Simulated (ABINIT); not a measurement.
# MgO (P6_3/mmc): G0W0 with ABINIT, start to end

How does a plane-wave GW calculation on MgO (P6_3/mmc) run from the first input to the gap?

Calculated with ABINIT 10.8.3; LDA and many-body steps on it, plane waves.

### Step 1. Starting point

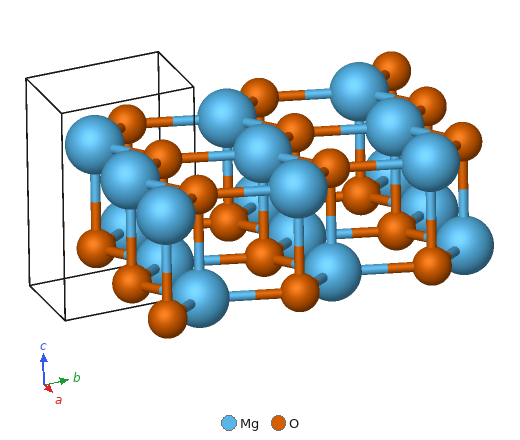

Start, viewed slightly off an axis; magnesium blue, oxygen orange. 3×3×1 cells are drawn.

The cell and positions are those that the Materials Project relaxed with its own functionals (PBE, PBE+U or r2SCAN), kept fixed. This is not the form that MgO usually takes at ambient conditions.

### Step 2. Ground state

This step: ABINIT 10.8.3; DFT, LDA, plane waves, norm-conserving pseudopotentials.

The ground-state density comes first.

Input file run.abi:

```
acell 3*1.0 Angstrom
rprim 
  3.486377862706 0.000000000024 0.000000000000
  -1.743188931373 3.019291796283 0.000000000000
  0.000000000000 0.000000000000 4.178041220000
ntypat 2
znucl 12 8
natom 4
typat 1 1 2 2
xred 
  0.666666666667 0.333333333333 0.750000000000
  0.333333333333 0.666666666667 0.250000000000
  0.666666666667 0.333333333333 0.250000000000
  0.333333333333 0.666666666667 0.750000000000
pp_dirpath "pseudos"
pseudos "Mg.upf, O.upf"
ecut 38
ngkpt 6 6 6
nshiftk 1
shiftk 0 0 0
kptopt 1
chksymbreak 0
nband 22
occopt 1
tolvrs 1e-10
nstep 60
prtwf 0
indata_prefix "in"
outdata_prefix "out"
tmpdata_prefix "tmp"
```

Launch:

```sh
OMP_NUM_THREADS=1 mpirun -n 4 abinit run.abi > log
```

Numbers of over 12 decimals in the logs are rounded to 6 here.

The program printed:

```text
.Version 10.8.3 of ABINIT. v10.8.2 released Aug 2026.

 Symmetries : space group P6_3/m m c (#194); Bravais hP (primitive hexag.)
================================================================================
 Values of the parameters that define the memory need of the present run
     intxc =       0    ionmov =       0      iscf =       7    lmnmax =       5
     lnmax =       5     mgfft =      45  mpssoang =       3    mqgrid =    3001
     natom =       4  nloc_mem =       1    nspden =       1   nspinor =       1
    nsppol =       1      nsym =      24    n1xccc =    2501    ntypat =       2
    occopt =       1   xclevel =       1
-    mband =          22        mffmem =           1         mkmem =           7
       mpw =        3336          nfft =       72000          nkpt =          28
================================================================================
  Rough estimation (10% accuracy) of disk space for files :
================================================================================

--------------------------------------------------------------------------------
------------- Echo of variables that govern the present computation ------------
--------------------------------------------------------------------------------
 -outvars: echo values of preprocessed input variables --------
            acell      1.8897261259E+00  1.8897261259E+00  1.8897261259E+00 Bohr

      chksymbreak           0
             ecut      3.80000000E+01 Hartree
-          fftalg         312

              ixc       -1012
              kpt      0.00000000E+00  0.00000000E+00  0.00000000E+00
                       1.66666667E-01  0.00000000E+00  0.00000000E+00
                       3.33333333E-01  0.00000000E+00  0.00000000E+00
                       5.00000000E-01  0.00000000E+00  0.00000000E+00
                       1.66666667E-01  1.66666667E-01  0.00000000E+00
                       3.33333333E-01  1.66666667E-01  0.00000000E+00
                       3.33333333E-01  3.33333333E-01  0.00000000E+00
                       0.00000000E+00  0.00000000E+00  1.66666667E-01
                       1.66666667E-01  0.00000000E+00  1.66666667E-01
   [... 17 further rows ...]
                       3.33333333E-01  1.66666667E-01  5.00000000E-01
                       3.33333333E-01  3.33333333E-01  5.00000000E-01
         kptrlatt        6    0    0      0    6    0      0    0    6
          kptrlen      3.95297960E+01
P           mkmem           7
            natom           4
            nband          22
            ngfft          40      40      45
             nkpt          28
            nstep          60
             nsym          24
           ntypat           2
              occ      2.000000  2.000000  2.000000  2.000000  2.000000  2.000000
                       2.000000  2.000000  2.000000  2.000000  2.000000  2.000000
                       2.000000  2.000000  2.000000  2.000000  0.000000  0.000000
                       0.000000  0.000000  0.000000  0.000000
            prtwf           0
            rprim      3.4863778627E+00  2.4000000000E-11  0.0000000000E+00
[...]
spgroup         194

           tolvrs      1.00000000E-10

             xred      6.6666666667E-01  3.3333333333E-01  7.5000000000E-01
[...]
znucl       12.00000    8.00000

================================================================================

 chkinp: Checking input parameters for consistency.

================================================================================
== DATASET  1 ==================================================================
-   mpi_nproc: 4, omp_nthreads: 1 (-1 if OMP is not activated)

--- !DatasetInfo
iteration_state: {dtset: 1, }
dimensions: {natom: 4, nkpt: 28, mband: 22, nsppol: 1, nspinor: 1, nspden: 1, mpw: 3336, }
cutoff_energies: {ecut:  38.0, pawecutdg:  -1.0, }
electrons: {nelect:   3.20000000E+01, charge:   0.00000000E+00, occopt:   1.00000000E+00, tsmear:   1.00000000E-02, }

 Real(R)+Recip(G) space primitive vectors, cartesian coordinates (Bohr,Bohr^-1):
 R(1)=  6.5882993  0.0000000  0.0000000  G(1)=  0.1517842  0.0876327  0.0000000
 R(2)= -3.2941497  5.7056346  0.0000000  G(2)=  0.0000000  0.1752653  0.0000000
 R(3)=  0.0000000  0.0000000  7.8953536  G(3)=  0.0000000  0.0000000  0.1266568
 Unit cell volume ucvol=  2.9678973E+02 bohr^3
 Angles (23,13,12)=  9.00000000E+01  9.00000000E+01  1.20000000E+02 degrees

 getcut: wavevector=  0.0000  0.0000  0.0000  ngfft=  40  40  45
         ecut(hartree)=     38.000   => boxcut(ratio)=   2.00828

--- Pseudopotential description ------------------------------------------------
- Mg Generated using ONCVPSP code by D. R. Hamann
- 12.00000  10.00000  180309                  znucl, zion, pspdat
12 -1012 1 -1 1510                            pspcod,pspxc,lmax,lloc,mmax
     nproj     2     2     0
  pspatm : epsatm=    9.23542517
         --- l  ekb(1:nproj) -->
[...]
pspatm: atomic psp has been read  and splines computed

- O Generated using ONCVPSP code by D. R. Hamann
-  8.00000   6.00000  201201                  znucl, zion, pspdat
12 -1012 2 -1 926                             pspcod,pspxc,lmax,lloc,mmax
     nproj     2     2     1
  pspatm : epsatm=    6.27558587
[...]
solver: {iscf: 7, nstep: 60, nline: 4, wfoptalg: 0, }
tolerances: {tolvrs: 1.00E-10, }

     iter   Etot(hartree)      deltaE(h)  residm     vres2
 ETOT  1  -151.49857675018    -1.515E+02 1.060E-01 9.478E+02
 ETOT  2  -151.50180768647    -3.231E-03 5.146E-02 9.898E+02
 ETOT  3  -151.81747876743    -3.157E-01 7.998E-03 1.834E+01
 ETOT  4  -151.82233283943    -4.854E-03 1.937E-03 6.119E-01
 ETOT  5  -151.82248406095    -1.512E-04 2.316E-03 4.100E-02
 ETOT  6  -151.82249328534    -9.224E-06 6.542E-04 8.436E-04
 ETOT  7  -151.82249351366    -2.283E-07 3.566E-04 1.675E-05
 ETOT  8  -151.82249351790    -4.244E-09 2.126E-04 2.890E-08
 ETOT  9  -151.82249351793    -2.015E-11 7.849E-05 1.991E-10
 ETOT 10  -151.82249351792     3.752E-12 1.423E-04 1.047E-12

 At SCF step   10       vres2   =  1.05E-12 < tolvrs=  1.00E-10 =>converged.

 Cartesian components of stress tensor (hartree/bohr^3)
  sigma(1 1)=  1.70735639E-04  sigma(3 2)=  0.00000000E+00
  sigma(2 2)=  1.70735639E-04  sigma(3 1)=  0.00000000E+00
  sigma(3 3)=  1.76788904E-04  sigma(2 1)= -2.97485859E-15

--- !ResultsGS
iteration_state: {dtset: 1, }
comment   : Summary of ground state results
lattice_vectors:
- [  6.5882993,   0.0000000,   0.0000000, ]
- [ -3.2941497,   5.7056346,   0.0000000, ]
- [  0.0000000,   0.0000000,   7.8953536, ]
lattice_lengths: [   6.58830,    6.58830,    7.89535, ]
lattice_angles: [ 90.000,  90.000, 120.000, ] # degrees, (23, 13, 12)
lattice_volume:   2.9678973E+02
convergence: {deltae:  3.752E-12, res2:  1.047E-12, residm:  1.423E-04, diffor: null, }
etotal    :  -1.51822494E+02
entropy   :   0.00000000E+00
fermie    :   1.07305311E-01
cartesian_stress_tensor: # hartree/bohr^3
- [  1.70735639E-04,  -2.97485859E-15,   0.00000000E+00, ]
- [ -2.97485859E-15,   1.70735639E-04,   0.00000000E+00, ]
- [  0.00000000E+00,   0.00000000E+00,   1.76788904E-04, ]
pressure_GPa:  -5.0826E+00
xred      :
- [  6.6667E-01,   3.3333E-01,   7.5000E-01, Mg]
- [  3.3333E-01,   6.6667E-01,   2.5000E-01, Mg]
- [  6.6667E-01,   3.3333E-01,   2.5000E-01,  O]
- [  3.3333E-01,   6.6667E-01,   7.5000E-01,  O]
cartesian_forces: # hartree/bohr
- [ -9.57893217E-31,   6.08343897E-30,  -0.00000000E+00, ]
- [  6.70525252E-30,   4.60866589E-30,  -0.00000000E+00, ]
- [ -6.06665704E-30,   6.08343897E-30,  -0.00000000E+00, ]
- [  3.19297739E-31,  -1.67755438E-29,  -0.00000000E+00, ]
force_length_stats: {min:   6.15839177E-30, max:   1.67785822E-29, mean:   9.91618720E-30, }

 Integrated electronic density in atomic spheres:
 ------------------------------------------------
 Atom  Sphere_radius  Integrated_density
[...]
4        2.00000          6.27526816
================================================================================

 ----iterations are completed or convergence reached----

 Mean square residual over all n,k,spin=   40.189E-08; max=  14.226E-05
 reduced coordinates (array xred) for    4 atoms
       0.666666666667      0.333333333333      0.750000000000
       0.333333333333      0.666666666667      0.250000000000
       0.666666666667      0.333333333333      0.250000000000
       0.333333333333      0.666666666667      0.750000000000
 rms dE/dt=  4.0281E-29; max dE/dt=  1.0939E-28; dE/dt below (all hartree)
    1       0.000000000000     -0.000000000000      0.000000000000
    2      -0.000000000000      0.000000000000      0.000000000000
    3       0.000000000000     -0.000000000000      0.000000000000
    4       0.000000000000      0.000000000000      0.000000000000

 cartesian coordinates (angstrom) at end:
    1      1.743189     1.006431     3.133531
    2     -1.333e-11     2.012861     1.044510
    3      1.743189     1.006431     1.044510
    4     -1.333e-11     2.012861     3.133531

 cartesian forces (hartree/bohr) at end:
    1     -0.000000     0.000000    -0.000000
    2      0.000000     0.000000    -0.000000
    3     -0.000000     0.000000    -0.000000
    4      0.000000    -0.000000    -0.000000
 frms,max,avg= 6.1877526E-30 1.6775544E-29   0.000E+00  0.000E+00  0.000E+00 h/b

 cartesian forces (eV/Angstrom) at end:
    1     -0.000000     0.000000    -0.000000
    2      0.000000     0.000000    -0.000000
    3     -0.000000     0.000000    -0.000000
    4      0.000000    -0.000000    -0.000000
 frms,max,avg= 3.1818703E-28 8.6263315E-28   0.000E+00  0.000E+00  0.000E+00 e/A
 length scales=  1.889726125908  1.889726125908  1.889726125908 bohr
              =  1.000000000000  1.000000000000  1.000000000000 angstroms
 prteigrs : about to open file out_EIG
 Fermi (or HOMO) energy (hartree) =   0.10731   Average Vxc (hartree)=  -0.40101
 Eigenvalues (hartree) for nkpt=  28  k points:
 kpt#   1, nband= 22, wtk=  0.00463, kpt=  0.0000  0.0000  0.0000 (reduced coord)
  -2.51969   -2.51919   -1.32457   -1.32385   -1.32385   -1.32282   -1.32282   -1.32170
  -0.50254   -0.44847   -0.02726    0.04350    0.04350    0.07801    0.07801    0.10731
   0.23102    0.44784    0.55092    0.55979    0.55979    0.67389
 prteigrs : prtvol=0 or 1, do not print more k-points.

--- !EnergyTerms
iteration_state     : {dtset: 1, }
comment             : Components of total free energy in Hartree
kinetic             :  9.02558112140112E+01
hartree             :  4.82316956968538E+01
xc                  : -2.38486793522920E+01
Ewald energy        : -8.55100303193723E+01
psp_core            :  3.34480817719619E+00
local_psp           : -1.42448212667399E+02
non_local_psp       : -4.18478862669187E+01
total_energy        : -1.51822493517921E+02
total_energy_eV     : -4.13130051194410E+03
band_energy         : -2.74012727464358E+01

 Cartesian components of stress tensor (hartree/bohr^3)
  sigma(1 1)=  1.70735639E-04  sigma(3 2)=  0.00000000E+00
  sigma(2 2)=  1.70735639E-04  sigma(3 1)=  0.00000000E+00
  sigma(3 3)=  1.76788904E-04  sigma(2 1)= -2.97485859E-15

-Cartesian components of stress tensor (GPa)         [Pressure= -5.0826E+00 GPa]
- sigma(1 1)=  5.02321592E+00  sigma(3 2)=  0.00000000E+00
- sigma(2 2)=  5.02321592E+00  sigma(3 1)=  0.00000000E+00
- sigma(3 3)=  5.20130913E+00  sigma(2 1)= -8.75233614E-11

== END DATASET(S) ==============================================================
================================================================================

 -outvars: echo values of variables after computation  --------
           etotal     -1.5182249352E+02
            nband          22
             nkpt          28
          spgroup         194
 [... the other variables as echoed above ...]

 Calculation completed.
```

The job ended after 18 s (4 MPI ranks of Arm Neoverse V2, shared host; peak memory 0.32 GiB; 70 s of CPU time).

Numbers from this step:

- total energy: -4131.3005 eV
- gap: 3.366 eV
- k of the valence top: 0, 0, 0
- k of the conduction bottom: 0, 0, 0
- least direct gap: 3.366 eV
- pressure: -5.083 GPa

The gap is direct, at Γ.

The cutoff was set for levels, not for stress, so the pressure can be off by some GPa.

(Part 1 of 3 ends here.)

[Paths, hosts, dates, memory and timing lines, banners, echoed tables and standing remarks are left out of the program output.]

[Logs are printed without paths, hosts, clocks, repeated set-up lines and the standing remarks that a program may print on its own settings, such as how far it seeks lower states.]

[Runs of the session that timed out or met a known fault of the program may be left out.]

[Hosts, paths, dates, database ids (printed as entryN), source tags and the programs' standing remarks are cut or masked in the printed files.]

[G0W0 gaps are taken among the corrected bands and points alone; a level outside them can change the order at an edge.]

[Where the unnamed code stands beside ABINIT at settings called matched, ABINIT's density can come from a denser mesh and the files from another edition; pairs whose starting gaps differed by over 0.03 eV were left out, so agreement reads better than it is.]
